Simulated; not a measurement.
# The hydrogen on a lattice site H_O in SiO2 (P3_221) at charge +1, part 2 of 2

One charge state (+1) of a hydrogen on a lattice site in SiO2 (P3_221), run in a cell of 72 host atoms with 1 O taken out and 1 H put in.

Plane-wave PAW DFT, PBEsol; relaxation and single points of a defect supercell at fixed charge in a uniform background.

So far: The starting structure; Relaxation, PBEsol.

## Step 3: Levels and charges at this geometry

Level of this step: plane-wave PAW DFT, PBEsol; single point of a charged defect supercell on the structure relaxed with PBEsol; PAW set soft_1.

Defect states can disperse in a cell of this size, so the energy is taken again at a 2×2×2 shifted mesh, on the relaxed structure. This run also reports how far each state near the gap is spread.

The sampling is now a 2×2×2 shifted mesh.

qp1.point/input.yaml

```yaml
crystal:
  checkpoint: "../qp1.relax.run"
  host: checkpoint
total_charge: 1
basis:
  ecutwfc: 420
  xc_grid: 2
hamiltonian:
  xc: pbesol
  pseudopotentials: { kind: paw, paw: { folder: soft_1 }, xc_functional: pbe }
kpoints:
  mp_grid: { grid: [2, 2, 2], shift: [0.5, 0.5, 0.5] }
scf:
  occupations: { method: fermi_dirac, width: 0.01 }
  max_iter: 60
output:
  forces: true
  eigenvalues: true
  charged_corrections:
    epsilon: [2.49, 2.49, 2.52]
    static_epsilon: [4.63, 4.63, 4.85]
    defect_position: [0.293754, 0.427321, 0.440657]
  eigenstates: { localisation: true }
  populations: true
  band_densities: [{ bands: [v1, v1] }, { bands: [c1, c1] }]
  write_density: true
  write_potential: true
  volumetric_format: npy
  elf: true
checkpoint:
  read: "../qp1.relax.run"
  write: "../qp1.point.run"
  compress: false
  write_wavefunctions: false
  write_every: 100000
```

Started as:

```console
> dft run input.yaml --threads 4 --pin off --max-ram 7536MiB --backend cpu --events-out ev --progress --plain --runs-dir out
```

Numbers of over 12 decimals in the logs are rounded to 6 here.

The log of the run:

```text
[...]
crystal.checkpoint: the structure is that of <dir>, a `relax` run, at its step 9: its result, under pbesol at a charge of 1 e; 72 atoms read, 0 with a starting moment; crystal.structure_sha256 for this input is
[...]
Crystal: 72 atoms, lattice volume = 923.038 Å³
Basis set: ecut = 420 eV, 18049 PW (Γ), exchange–correlation on 144×144×150 points (8 copies of the dense FFT grid, shifted against one another)
Bands: 261, of which v1, the nominal top of the filled ones, is band 189 counted from 1 (188 counted from 0)
Symmetry: 1 space group operations
[...]
k-points: 4 of 8 (time reversal used)
[...]
SCF iter   4: F=-41375.882403 eV  HF=-41375.882403 eV  |F-HF|=2.90e-8  |Δ(HF+E_count)|=   1.69e-7  Δρ=2.39e-6  dr2=5.80e-8  ethr=2.65e-11  ⟨swp⟩=11.8  Hψ=8962  notcnv=0
SCF 1 converged in 4 iterations: F = -41375.882403 eV  dr2 = 5.80e-8
[...]
SCF converged after 4 iterations
Free energy (F): -41375.882403 eV
[...]
Internal energy: -41375.882403 eV  (E = F + TS)
E sigma→0 (E₀):  -41375.882403 eV
Fermi energy:    4.430278 eV
[...]
--- Forces (eV/Å), atoms counted from 1 ---
  atom   1  Si    -0.00212477     0.00077900     0.00690052
  atom   2  Si    -0.00167607    -0.00679762     0.00100372
  [... 1 atom left out ...]
  atom   4  O     -0.00894867     0.00385554    -0.00303448
  atom   5  H     -0.00157538    -0.00070415    -0.00339193
  [... 1 atom left out ...]
  atom   7  O     -0.00398486     0.00236597     0.00041717
  [... 3 atoms left out ...]
  atom  11  Si    -0.00767569    -0.01098018     0.01217135
  [... 3 atoms left out ...]
  atom  15  O      0.00266890     0.00120946    -0.00982339
  [... 1 atom left out ...]
  atom  17  O     -0.00950222     0.01053030    -0.01375153
  [... 3 atoms left out ...]
  atom  21  Si    -0.00214031     0.00785974     0.00441541
  [... 3 atoms left out ...]
  atom  25  O      0.00444763    -0.00218626     0.00066484
  [... 1 atom left out ...]
  atom  27  O      0.01003909    -0.00207953    -0.00055517
  [... 8 atoms left out ...]
  atom  36  O      0.00764970     0.00271176     0.00035501
  [... 36 atoms left out ...]
  max |Σ_I F_I| component: 1.46e-4 eV/Å
[...]
F Makov-Payne    = n/a  (the rows are of the electrons' constant alone; dft place-levels tells what screens the charge)
[...]
--- Band table (eV) ---
[...]
[... further k-points left out ...]
--- Löwdin populations: 72 sites ---
  site symbol       q [e]
     0     Si      2.2867
     1     Si      2.2909
  [... 1 atom left out ...]
     3      O      6.7161
     4      H      1.1689
  [... 1 atom left out ...]
     6      O      6.7193
  [... 3 atoms left out ...]
    10     Si      2.3674
  [... 3 atoms left out ...]
    14      O      6.7177
  [... 1 atom left out ...]
    16      O      6.7183
  [... 3 atoms left out ...]
    20     Si      2.3503
  [... 3 atoms left out ...]
    24      O      6.7143
  [... 1 atom left out ...]
    26      O      6.7116
  [... 8 atoms left out ...]
    35      O      6.7420
  [... 36 atoms left out ...]
  spilling = 0.013875 (of n_electrons = 378.000000)
--- Band densities, each state counted as filled ---
  window                                       electrons  max residual (eV)  cut levels
  bands: [v1, v1]                               2.000000             1.8e-9           0
  bands: [c1, c1]                               2.000000             1.4e-4           0
```

Wall time 76 s (4 threads of Arm Neoverse V1, shared host); peak memory 4.2 GiB.

Under PBEsol at a 2×2×2 shifted mesh the largest force component on this structure is 0.01 eV/Å.

From eigenstates.tsv, first k-point; energies on the run's zero. The participation number counts the atoms that a state is spread over, of 72; bands count from 0.

```tsv
spin	band	energy (eV)	occupation	participation	largest share on	share
both	183	2.059	2.00	36.1	O62	0.06
both	184	2.086	2.00	34.4	O8	0.06
both	185	2.109	2.00	26.0	O68	0.08
both	186	2.154	2.00	34.7	O34	0.06
both	187	2.187	2.00	34.7	O69	0.05
both	188	2.203	2.00	28.5	O72	0.08
both	189	6.663	0.00	6.5	H5	0.26
both	190	8.676	0.00	61.9	H5	0.04
both	191	9.198	0.00	30.0	H5	0.13
both	192	9.379	0.00	32.0	H5	0.11
both	193	9.513	0.00	35.0	H5	0.08
```

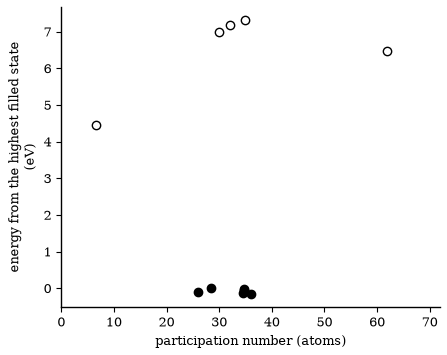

States next to the filling edge at the first k-point: energy against spread. Filled marks are occupied, open marks empty.

Under PBEsol at the first k-point of a 2×2×2 shifted mesh, the highest filled state is spread over 28 of 72 atoms, and the lowest empty one, 4.46 eV above it, is spread over 7 of 72 atoms.

Löwdin populations of the atoms near the centre, and their excess over far atoms of the same element, which can also hold differences between inequivalent host sites (the log counts sites from 0):

```tsv
atom	distance from the centre (Å)	electrons	excess
H5	0.19	1.169	-
Si21	1.69	2.350	0.060
Si11	1.72	2.367	0.077
O25	2.43	6.714	-0.022
O15	2.55	6.718	-0.019
O17	2.58	6.718	-0.018
O4	2.60	6.716	-0.020
O27	2.61	6.712	-0.025
```

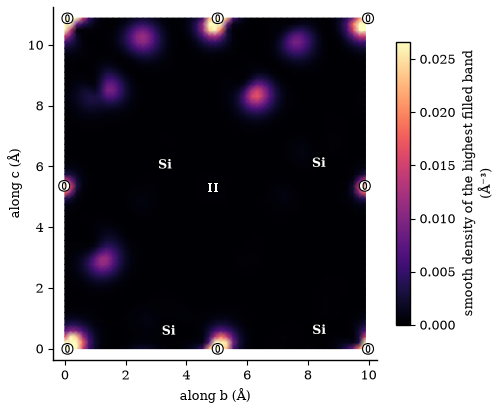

Smooth density of the highest filled band in the bc plane at fractional x = 0.294, through the centre, with atoms of Si and H and O within 0.45 Å of it.

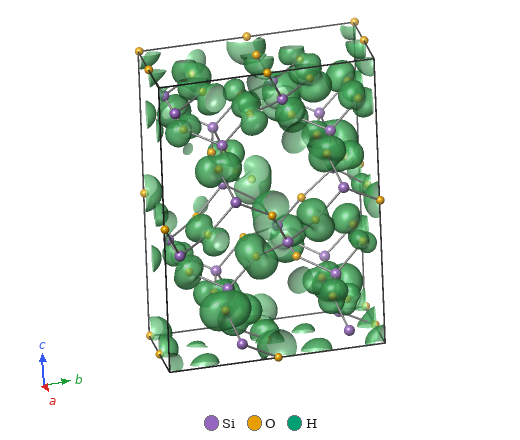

Surface of smooth density of the highest filled band = 0.0075 Å⁻³, which holds about 70 % of the integral of its size. Bonds to atoms that aren't drawn are left out.

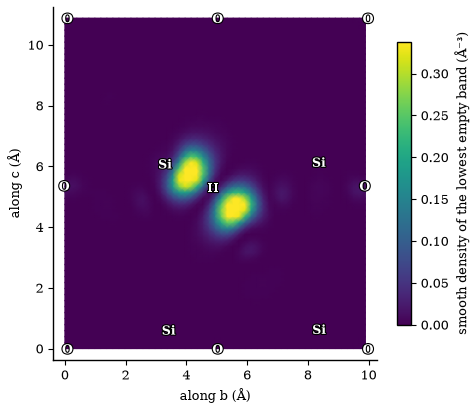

Smooth density of the lowest empty band in the bc plane at fractional x = 0.294, through the centre, with atoms of Si and H and O within 0.45 Å of it.

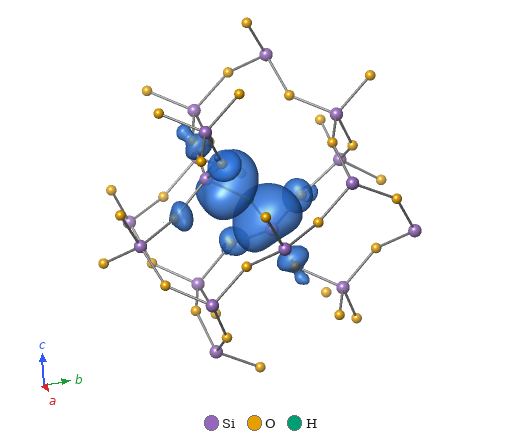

Surface of smooth density of the lowest empty band = 0.038 Å⁻³, which holds about 70 % of the integral of its size. Atoms within 5.5 Å of the centre are drawn. Bonds to atoms that aren't drawn are left out.

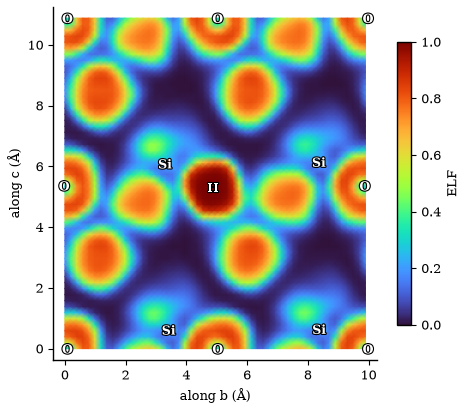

ELF in the bc plane at fractional x = 0.294, through the centre, with atoms of Si and H and O within 0.45 Å of it. It is the smooth field of the valence electrons, not physical close to the nuclei.

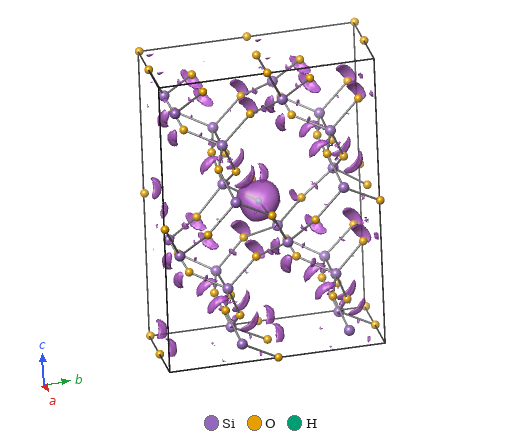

Surface of ELF = 0.85. Bonds to atoms that aren't drawn are left out.

From the caveats of place-levels on the PBEsol run of this state at a 2×2×2 shifted mesh, each cut to its opening words:

- charge +1: its displacements don't fall off away from the defect: farther atoms stand 0.028 Å off the host's places

## Step 4: What came out

```json
{"charge": "+1", "total moment": "none, the run has no spin polarisation", "energy gained in the first finished relaxation of this state as set up": "2.84 eV, from the randomly displaced start", "largest displacement from the ideal sites": "0.26 Å", "neighbours of H5": "Si 1.65, Si 1.69, O 2.52, O 2.55, O 2.55, O 2.55, O 2.56, O 2.58 Å", "correction by place-levels, image charge and alignment (PBEsol)": "0.33 eV", "move of H5 off its site": "0.19 Å", "highest filled state at the first k-point": "spread over 28 of 72 atoms", "lowest empty state at the first k-point": "4.46 eV above it, spread over 7 of 72 atoms"}
```

**Reading.** At charge +1 the cell relaxes by 2.84 eV from its start (a figure that depends in part on that start) in its first finished relaxation; after the last one (PBEsol) atoms stand up to 0.26 Å from the ideal sites; at the first k-point the highest filled state is spread over 28 of 72 atoms and the lowest empty one lies 4.46 eV above it. place-levels (PBEsol) holds charge +1 at 0 μB, and puts (+2/+1) at 0.00 eV (with band filling) and (+1/0) at 3.71 eV above the valence top, with a gap of 5.72 eV. The energy fell by 2.840 eV from the randomly displaced start; against the sites as typed, O25 ends farthest off, by 0.26 Å, once the mean shift is taken out. Against a neutral run at the same places, place-levels reads the difference in charge as narrow (1.44 Å where it is widest against the cell, wide from 1.48 Å); the carrier so read can be that of either run. What this leaves open: PBEsol makes the gap too small and tends to spread out bound carriers.

[Logs are printed without paths, hosts, clocks, repeated set-up lines and the standing remarks that a program may print on its own settings, such as how far it seeks lower states.]

[Hosts, paths, dates, database ids (printed as entryN), source tags and the programs' standing remarks are cut or masked in the printed files.]

[A defect's name tells the site on which it was built; relaxed atoms can leave that site.]

[For some hosts the program warned that the k-mesh of the response run may be too coarse for force constants and the static dielectric constant; such warnings are not shown here.]
